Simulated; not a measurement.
**Run report: MnIr, single-point calculation**

- system: MnIr (4 atoms in the cell)
- method: DFT PBEsol, scalar-relativistic, plane waves, PAW, spin-polarised

The structure derives from a Materials Project entry. It belongs to a series of runs on one base structure; here: the relaxed cell repeated 2 times. Figures and captions count atoms from 1; the log counts them from 0 in places.

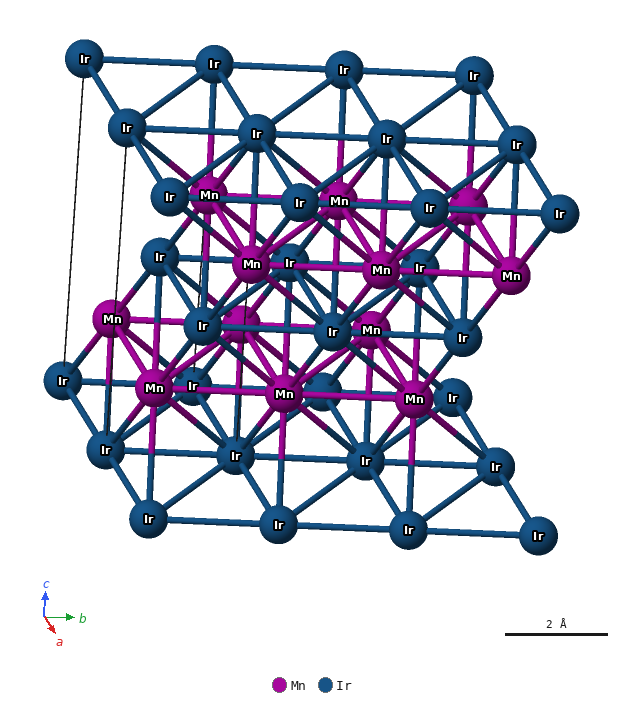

Fig. 1: The input geometry (ball-and-stick view of the cell of the calculation, repeated 2 × 3 × 1, seen at an oblique angle). An atom can appear more than once, as a periodic image. Near neighbours in the periodic cell (some may lie outside the picture): Mn has 6 Ir at 2.59 Å and 6 Mn at 2.63 Å; Ir has 6 Ir at 2.63 Å and 6 Mn at 2.59 Å.

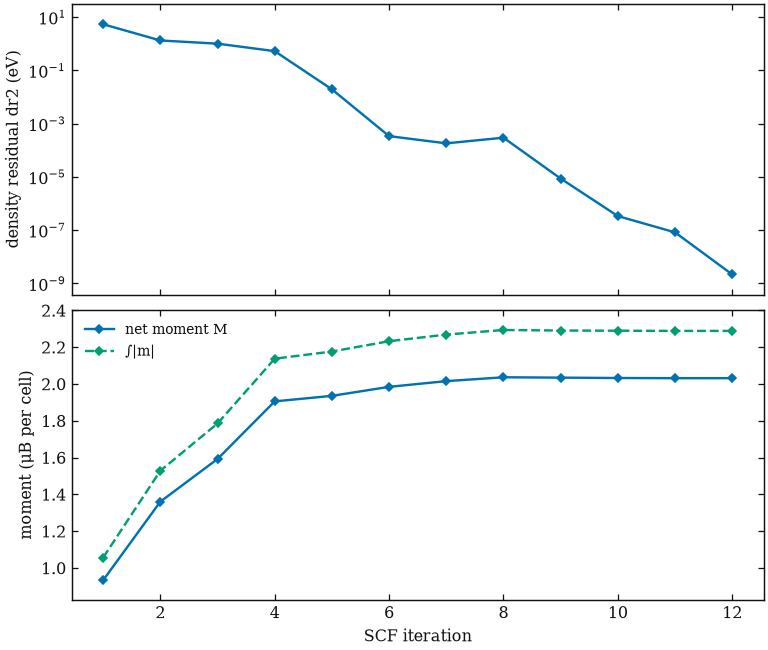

Fig. 2: Convergence of the self-consistent field: density residual dr2 and magnetic moment against the SCF iteration. The residual falls almost steadily, with no more than small rises. The net moment goes from 0.9 to 2.0 μB per cell.

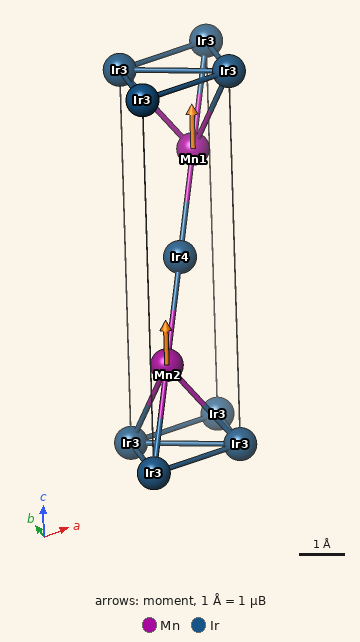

Fig. 3: Magnetic moments of the sites as orange arrows (ball-and-stick view of the cell of the calculation, seen slightly off an axis; atoms are numbered from 1 in the order of the input); small moments hardly show. The run is collinear, so the axis drawn is arbitrary. Site moments: Mn1, Mn2 (1.04 μB). They are counted near the atoms and needn't add up to the moment of the cell.

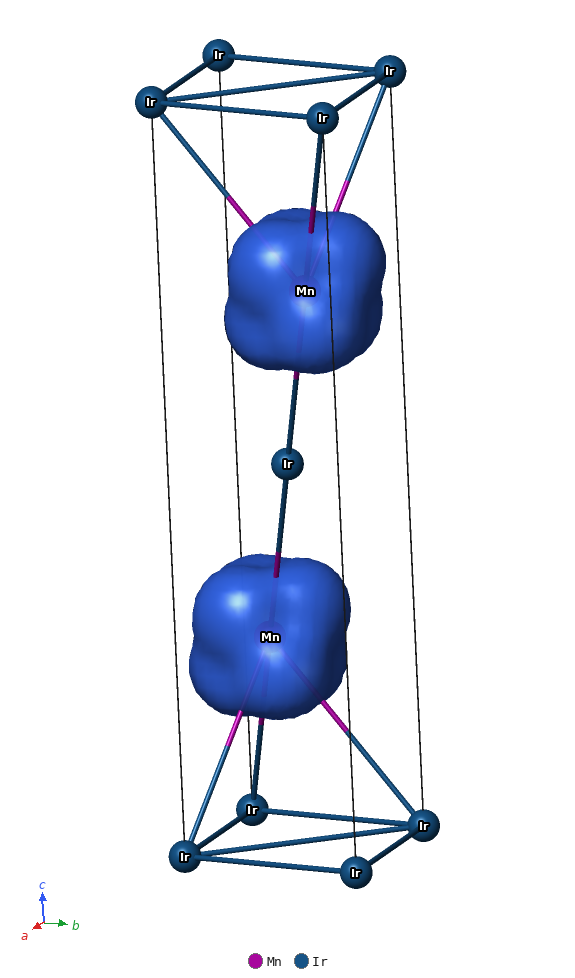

Fig. 4: Isosurfaces of the magnetisation density (up minus down) at +0.06 (blue) and −0.06 e/Å³ (red), seen slightly off an axis. Sticks mark near contacts. The outline is the calculation cell. The cell of the calculation (4 atoms) carries 2.0 μB net. Only one sign reaches the isovalue. The fields are those of the smooth PAW valence density.

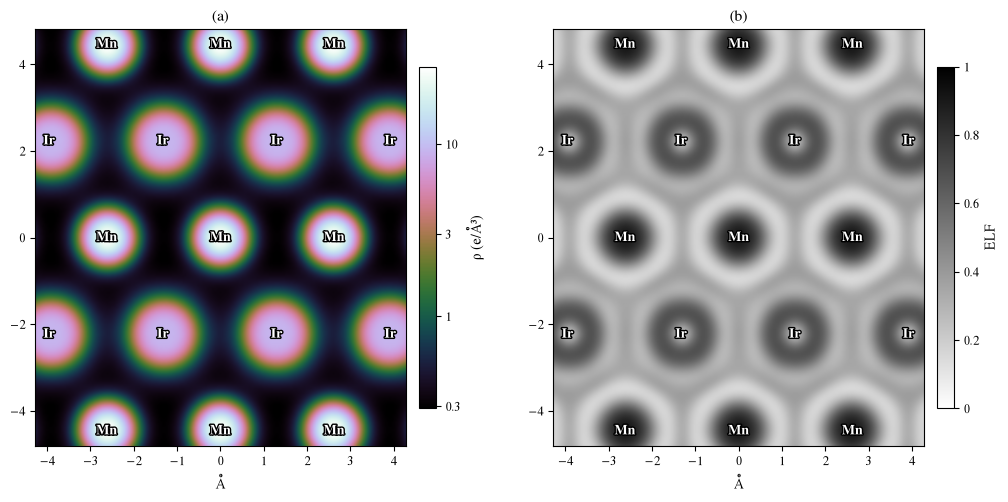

Fig. 5: (a) valence pseudo-density; (b) ELF on the (101̄) plane of the calculation cell. Atoms in the plane: Mn and Ir. Mn–Ir (2.59 Å): ρ is about 0.44 e/Å³ halfway; the ELF is about 0.35 at the midpoint; no localised pair between them. Mn–Mn (2.63 Å): ρ is about 0.3 e/Å³ halfway; the ELF is about 0.30 at the midpoint (no localised pair between them). Ir–Ir (2.63 Å): ρ at the midpoint is about 0.52 e/Å³; the ELF is about 0.35 at the midpoint; no shared electron pair. Away from the nuclei the density in this plane falls to 0.29 e/Å³ at its lowest. The strong features right at Mn and Ir lie inside the PAW spheres (semicore, d or f shells) and say nothing about bonding.

The input and output of the run follow.

Input
```yaml
crystal:
  lattice:
    - [1.3125364637, -2.2733798418, 0.0]
    - [2.6250729273, 0.0, 0.0]
    - [1.3125364637, -0.7577932806, 8.396224749]
  atoms:
    - { symbol: Mn, position: [0.75, 0.75, 0.75], spin: 1.18 }
    - { symbol: Mn, position: [0.25, 0.25, 0.25], spin: 1.18 }
    - { symbol: Ir, position: [1.0, 1.0, 0.0] }
    - { symbol: Ir, position: [0.5, 0.5, 0.5] }
basis:
  ecutwfc: 420
kpoints:
  mp_grid: { grid: [12, 12, 14] }
hamiltonian:
  xc: pbesol
scf:
  occupations: { method: gaussian, width: 0.15 }
output:
  forces: true
  stress: true
  eigenvalues: true
  populations: true
  write_density: true
  write_potential: true
  elf: true
  volumetric_format: npy
magnetization:
  spin_polarized: true
```

Launch command:
```bash
dft run input.yaml --threads 1 --pin off --max-ram 2560MiB --backend cpu --events-out ev --progress --plain --runs-dir out
```

Log
```
Warning: crystal.symmetry: narrowed to the stabiliser of the k-point mesh — unitary ops 24 → 8; excluded 16 operations that carry a point of the 12×12×14 mesh (shift [0, 0, 0]) off the mesh (the run samples exactly the mesh kpoints.mp_grid names, as under crystal.symmetry.detect: false, and its converged state has the mesh's symmetry, not the crystal's; ε∞, the Born charges and the force constants of a linear response (`dielectric:` by the response, `phonons.method: dfpt`) are averaged over those of the crystal's operations that the state keeps within a tolerance, where `mesh_tensors`, `unaveraged_element` or `gamma_mean_max_change_ev_ang2` stands beside them; a row that `dielectric.field_direction` solves alone is averaged likewise, with nothing beside; a Γ-centred mesh of equal divisions is mapped onto itself by every operation and keeps the whole group, as does a half-shifted one under kpoints.further_shifts: images)
Engine: dft, aarch64-unknown-linux-gnu
Pseudopotentials: kind: paw
Pseudopotential: Mn, paw, valence charge 15, recommended cutoff 420 eV (normal), Mn.paw
Pseudopotential: Ir, paw, valence charge 17, recommended cutoff 420 eV (normal), Ir.paw
Functional definition: PBEsol
  exchange = pbesol_x
  correlation = pbesol_c
Crystal: 4 atoms, lattice volume = 50.107 Å³
Basis set: ecut = 420 eV, 1001 PW (Γ), exchange–correlation on 36×36×120 points (8 copies of the dense FFT grid, shifted against one another)
Bands: 40, of which v1, the nominal top of the filled ones, is band 32 counted from 1 (31 counted from 0)
Symmetry: 8 space group operations
k-points: 554 of 2016
Non-local potential: Mn, projectors of the file, l = 0: 3, l = 1: 2, l = 2: 3, l = 3: 1
Non-local potential: Ir, projectors of the file, l = 0: 3, l = 1: 2, l = 2: 2, l = 3: 1
PAW form: soft (Blöchl's): semilocal exchange-correlation on the pseudo side does not see the compensation charge
PAW frozen core: Mn, regenerated for the run's functional, and the local potential with it (the file was generated under x = pbe(κ = 0.804, μ = 0.2195149727645171), c = pbe(β = 0.06672455060314922))
PAW frozen core: Ir, regenerated for the run's functional, and the local potential with it (the file was generated under x = pbe(κ = 0.804, μ = 0.2195149727645171), c = pbe(β = 0.06672455060314922))
PAW one-centre angular grid: Mn, 590 points (default); XC on 64 Gauss nodes
PAW one-centre angular grid: Ir, 590 points (default); XC on 64 Gauss nodes
Initial density: superposition of atomic densities (chi_scale 0.1, normalization cell)
Starting moments: Σ|m| = 2.36 μB on 2 of 4 sites
Initial wavefunctions: pseudopotential atomic-orbital guess
Functional: x = pbesol(κ = 0.804, μ = 0.12345679012345678), c = pbesol(β = 0.046)
SCF iter   1: F=—  HF=-31337.481305 eV  |F-HF|=—  |Δ(HF+E_count)|=         —  Δρ=1.01e-1 (↑1.01e-1 ↓3.13e-2)  dr2=5.33e0  dr2_m=9.37e-1  M=0.934 μB ∫|m|=1.057 μB  β_m=0.30  ethr=3.10e-3  ⟨swp⟩=4.2  Hψ=133453  notcnv=0
Mixer restart at iter 1: flushing history
preconditioner: auto → Kerker (q_TF=auto, 2.842 Å⁻¹)  [metal: Δε(μ)=0.001 eV  Ē_g=6.033 eV  σ=0.150 eV  W_gap=0.00  n_scr=18 (ndim 8)  ℏωp=29.7 eV  f_vac=0.000  D(μ)=4.63/eV (n_scr^D=58)]
spin=Collinear: Kerker preconditioning applied to the charge; magnetization (m = ρ↑ − ρ↓) channel mixes plain (no charge-response kernel on spin).
SCF iter   2: F=—  HF=-31334.743593 eV  |F-HF|=—  |Δ(HF+E_count)|=    2.74e0  Δρ=3.19e-2 (↑3.19e-2 ↓2.40e-2)  dr2=1.31e0  dr2_m=1.03e-1  M=1.361 μB ∫|m|=1.529 μB  β_m=0.35  ethr=3.10e-3  ⟨swp⟩=2.5  Hψ=74155  notcnv=0  defer=1505
SCF iter   3: F=—  HF=-31334.987333 eV  |F-HF|=—  |Δ(HF+E_count)|=   2.44e-1  Δρ=1.84e-2 (↑1.84e-2 ↓1.68e-2)  dr2=9.96e-1  dr2_m=1.39e-2  M=1.593 μB ∫|m|=1.786 μB  β_m=0.67  ethr=2.05e-3  ⟨swp⟩=2.0  Hψ=50541  notcnv=0  defer=1506
SCF iter   4: F=—  HF=-31335.783339 eV  |F-HF|=—  |Δ(HF+E_count)|=   7.96e-1  Δρ=2.21e-2 (↑2.21e-2 ↓6.20e-3)  dr2=5.21e-1  dr2_m=4.90e-2  M=1.906 μB ∫|m|=2.138 μB  β_m=0.79  ethr=1.56e-3  ⟨swp⟩=2.1  Hψ=69563  notcnv=0  defer=1500
SCF iter   5: F=—  HF=-31335.833526 eV  |F-HF|=—  |Δ(HF+E_count)|=   5.02e-2  Δρ=4.07e-3 (↑4.07e-3 ↓3.25e-3)  dr2=1.92e-2  dr2_m=2.52e-4  M=1.936 μB ∫|m|=2.177 μB  β_m=0.89  ethr=8.14e-4  ⟨swp⟩=2.1  Hψ=65855  notcnv=0  defer=1231
SCF iter   6: F=—  HF=-31335.831790 eV  |F-HF|=—  |Δ(HF+E_count)|=   1.74e-3  Δρ=1.32e-3 (↑6.04e-4 ↓1.32e-3)  dr2=3.37e-4  dr2_m=3.96e-4  M=1.985 μB ∫|m|=2.233 μB  β_m=0.95  ethr=2.99e-5  ⟨swp⟩=2.0  Hψ=59577  notcnv=0  defer=1231
SCF iter   7: F=—  HF=-31335.831775 eV  |F-HF|=—  |Δ(HF+E_count)|=   1.48e-5  Δρ=1.18e-3 (↑1.18e-3 ↓6.36e-4)  dr2=1.81e-4  dr2_m=3.64e-4  M=2.016 μB ∫|m|=2.269 μB  β_m=0.97  ethr=5.27e-7  ⟨swp⟩=2.1  Hψ=77322  notcnv=0  defer=1231
SCF iter   8: F=—  HF=-31335.831814 eV  |F-HF|=—  |Δ(HF+E_count)|=   3.88e-5  Δρ=7.34e-4 (↑7.34e-4 ↓1.66e-4)  dr2=2.95e-4  dr2_m=7.42e-5  M=2.037 μB ∫|m|=2.294 μB  β_m=0.95  ethr=2.83e-7  ⟨swp⟩=2.3  Hψ=70958  notcnv=0  defer=1231
SCF iter   9: F=—  HF=-31335.831781 eV  |F-HF|=—  |Δ(HF+E_count)|=   3.33e-5  Δρ=1.67e-4 (↑1.67e-4 ↓5.39e-5)  dr2=8.61e-6  dr2_m=4.79e-6  M=2.035 μB ∫|m|=2.291 μB  β_m=0.89  ethr=2.83e-7  ⟨swp⟩=1.5  Hψ=46974  notcnv=0  defer=1231
SCF iter  10: F=—  HF=-31335.831779 eV  |F-HF|=—  |Δ(HF+E_count)|=   1.52e-6  Δρ=3.52e-5 (↑3.52e-5 ↓1.62e-5)  dr2=3.37e-7  dr2_m=2.59e-7  M=2.033 μB ∫|m|=2.290 μB  β_m=0.94  ethr=1.35e-8  ⟨swp⟩=1.7  Hψ=52125  notcnv=0  defer=1231
SCF iter  11: F=—  HF=-31335.831779 eV  |F-HF|=—  |Δ(HF+E_count)|=   1.43e-8  Δρ=8.29e-6 (↑8.29e-6 ↓3.95e-6)  dr2=8.25e-8  dr2_m=5.23e-9  M=2.032 μB ∫|m|=2.289 μB  β_m=0.93  ethr=5.27e-10  ⟨swp⟩=2.2  Hψ=65253  notcnv=0  defer=1231
SCF iter  12: F=-31335.831779 eV  HF=-31335.831779 eV  |F-HF|=1.87e-9  |Δ(HF+E_count)|=   3.07e-9  Δρ=1.20e-6 (↑1.20e-6 ↓8.79e-7)  dr2=2.17e-9  dr2_m=7.83e-11  M=2.032 μB ∫|m|=2.289 μB  ethr=1.29e-10  ⟨swp⟩=9.4  Hψ=258753  notcnv=0
SCF 1 converged in 12 iterations: F = -31335.831779 eV  dr2 = 2.17e-9
  greatest PAW one-centre occupation: 1.000 electrons in one spin orbital (limit 2), on the Mn atom at site 1 (counted from 0), in its partial waves of l = 0
WARN: an SCF from antiferromagnetic starting moments (-2.00, 2.00, 0.00, 0.00 Bohr magnetons, atom by atom) was not made, by what the run has read of turns of its moments that order reads lower: the deck asks for what bars it, or types moments that do (magnetization.spin_polarized, in the input reference, names some of the keys), or the run goes by scf.lower_state_search: light, the default, which as a rule tries one only behind a close that has lost an order of both signs, or on which an open d or half-filled 4f shell of a PAW file has lost a moment that was set nearer to Hund's than to what is left; or, under a Hubbard U, one that names an f shell that the input leaves bare beside given moments, or a larger moment for a shell of low spin that is given one. standard, with a start from the atoms, tries one behind each close (in a relaxation, ahead of its steps or at their end). To set out from that order, type those moments (crystal.atoms[].spin; where shells were raised to Hund's moment, beside crystal.symmetry.detect: false) under scf.lower_state_search: light. The bands of the close that named these starting moments, or of the one ahead of a search that led to it (under cold or Methfessel-Paxton smearing those of the Gaussian ahead of it) read a cost of -25.67 meV for the turn to them, carried on from a small turn (-25.67 by the pairs of d shells alone)
SCF converged after 12 iterations
Magnetization: 2.0324 μB (33.0162 up, 30.9838 down)
Absolute magnetization: 2.2914 μB (∫|ρ↑−ρ↓|, with the PAW one-centre terms)
Spin contamination: 0.1078 ħ² per cell (⟨S²⟩ above its minimum at these occupations)
Per-site moments (μB) at R_I (Å): [(1.043563236489633, 1.0679719402774077), (1.043563236489633, 1.0679719402774077), (-0.04412186291348402, 1.0679719402774077), (-0.04412186291348402, 1.0679719402774077)]
Free energy (F): -31335.831779 eV
Harris-Foulkes:  -31335.831779 eV  (|F-HF|=1.87e-9)
Internal energy: -31335.777380 eV  (E = F + TS)
E sigma→0 (E₀):  -31335.804580 eV
Entropy (-TS):   -0.054399 eV (-13.600 meV/atom)
Fermi energy:    23.139384 eV
--- Per-component energies (eV) ---
  E_band       = -485.676557
  E_kinetic    = 1862.563062
  E_local      = -5315.635994  (includes V_loc(G=0)·N_el)
  E_nonlocal   = 630.980475
  E_hartree    = 2144.139397
  E_xc         = -763.222329
  E_vxc        = -895.558107  (∫ρ·V_xc dr)
  E_paw        = -20712.938162  (= ΣΔE_a)
  E_vpaw       = -1056.306879  (= ΣTr[D̂ρ^β])
  E_aug_tail   = 0.000105  (compensation charges beyond the density's cutoff)
  E_ewald      = -9182.533804
  E_core_change = 0.869870  (= ΣΔE_core)
  E_smearing   = -0.054399  (= −TS)
  E_closure    = 0.000000  (closes the sum)
  Σ components = -31335.831779   (vs F -31335.831779, Δ=0.00e0)
--- Forces (eV/Å), atoms counted from 1 ---
  atom   1  Mn     0.00000000     0.00000000     0.00000000
  atom   2  Mn    -0.00000000     0.00000000     0.00000000
  atom   3  Ir    -0.00000000    -0.00000000     0.00000000
  atom   4  Ir    -0.00000000     0.00000000    -0.00000000
  max |Σ_I F_I| component: 6.31e-29 eV/Å
--- Stress (GPa, compression-positive) ---
        0.467044       0.000023       0.000015
        0.000023       0.467071      -0.000009
        0.000015      -0.000009      -0.731782
  P = ⅓ Tr σ = 0.0674 GPa (0.674 kbar)
--- Band table (eV; the first three rows and the last of 1108) ---
  k-point 0 ↑: bands = ["-69.6218", "-69.6217", "-56.4485", "-56.4479", "-26.5645", "-26.4363", "-26.0893", "-26.0893", "-26.0864", "-26.0864", "-25.4255", "-25.2834", "-25.0805", "-25.0805", "-25.0769", "-25.0769", "12.7946", "13.8831", "16.3129", "16.9552", "19.0227", "19.3579", "19.3579", "19.6285", "19.6285", "20.9340", "21.0024", "21.0024", "21.0819", "21.7946", "21.7946", "22.6415", "22.6415", "22.6950", "22.6950", "22.7257", "22.7257", "23.0255", "24.3070", "24.3070"]
  k-point 1 ↑: bands = ["-69.6218", "-69.6217", "-56.4485", "-56.4479", "-26.5631", "-26.4382", "-26.0892", "-26.0892", "-26.0864", "-26.0864", "-25.4235", "-25.2850", "-25.0804", "-25.0804", "-25.0770", "-25.0770", "12.8057", "13.8659", "16.3172", "16.9355", "19.0738", "19.3610", "19.3610", "19.6248", "19.6248", "20.9429", "21.0094", "21.0094", "21.0731", "21.7812", "21.7812", "22.6022", "22.6022", "22.6378", "22.6378", "22.8413", "22.8413", "22.9765", "24.2946", "24.2946"]
  k-point 2 ↑: bands = ["-69.6218", "-69.6217", "-56.4485", "-56.4479", "-26.5588", "-26.4435", "-26.0891", "-26.0891", "-26.0865", "-26.0865", "-25.4176", "-25.2898", "-25.0803", "-25.0803", "-25.0771", "-25.0771", "12.8387", "13.8159", "16.3299", "16.8830", "19.2184", "19.3701", "19.3701", "19.6137", "19.6137", "20.9701", "21.0304", "21.0304", "21.0464", "21.7413", "21.7413", "22.5246", "22.5246", "22.6268", "22.6268", "22.8353", "22.9864", "22.9864", "24.2576", "24.2576"]
  k-point 553 ↓: bands = ["-69.5736", "-69.5736", "-55.2473", "-55.2473", "-26.9677", "-26.9677", "-26.3685", "-26.3685", "-26.3158", "-26.3158", "-24.3001", "-24.3001", "-24.1999", "-24.1999", "-24.0490", "-24.0490", "15.5912", "15.5912", "16.8033", "16.8033", "18.5987", "18.5987", "20.9019", "20.9019", "21.0997", "21.0997", "21.8062", "21.8062", "23.0244", "23.0244", "24.3084", "24.3084", "24.8525", "24.8525", "25.0361", "25.0361", "26.1861", "26.1861", "27.3329", "27.3329"]
--- Löwdin populations: 4 sites ---
  site symbol       q [e]    m [muB]
     0     Mn     14.7946     1.0841
     1     Mn     14.7946     1.0841
     2     Ir     16.8140    -0.0531
     3     Ir     16.8140    -0.0531
  spilling = 0.012233 (of n_electrons = 64.000000)
```

File populations.tsv
```
# site	symbol	l	j	q_up	q_dn
# orbitals = lowdin
# n_electrons = 64.000000
# spilling = 0.012233
0	Mn	0_3S	-	0.999295	0.999337
0	Mn	0_4S	-	0.418357	0.424461
0	Mn	1_3P	-	2.998582	2.998377
0	Mn	2_3D	-	3.523099	2.433075
1	Mn	0_3S	-	0.999295	0.999337
1	Mn	0_4S	-	0.418357	0.424461
1	Mn	1_3P	-	2.998582	2.998377
1	Mn	2_3D	-	3.523099	2.433075
2	Ir	0_5S	-	0.991877	0.991797
2	Ir	0_6S	-	0.497896	0.504713
2	Ir	1_5P	-	2.997353	2.997034
2	Ir	2_5D	-	3.893318	3.939973
3	Ir	0_5S	-	0.991877	0.991797
3	Ir	0_6S	-	0.497896	0.504713
3	Ir	1_5P	-	2.997353	2.997034
3	Ir	2_5D	-	3.893318	3.939973
```

Key numbers

| quantity | value |
| --- | --- |
| outcome | converged |
| space group (tolerance 0.01 Å) | R-3m (166) |
| electrons treated | 64 |
| free energy | −31335.8318 eV |
| Fermi energy | 23.139 eV |
| gap on the k-point mesh | none (metallic) |
| net moment of the cell | 2.03 μB |
| integrated absolute moment | 2.29 μB |
| pressure | 0.07 GPa |
| largest force (length of the vector) | under 0.001 eV/Å |
| hardware | 1 thread of Arm Neoverse V2, 24 GiB of memory available, shared host |
| wall time | 3.2 min |
| peak memory | 1.6 GiB |

Notes

The electronic state found may not be the lowest one. Warnings of the run: another magnetic order may lie lower; the k-point mesh lowers the symmetry that the run can use. Spin–orbit coupling is left out, which matters for Ir.
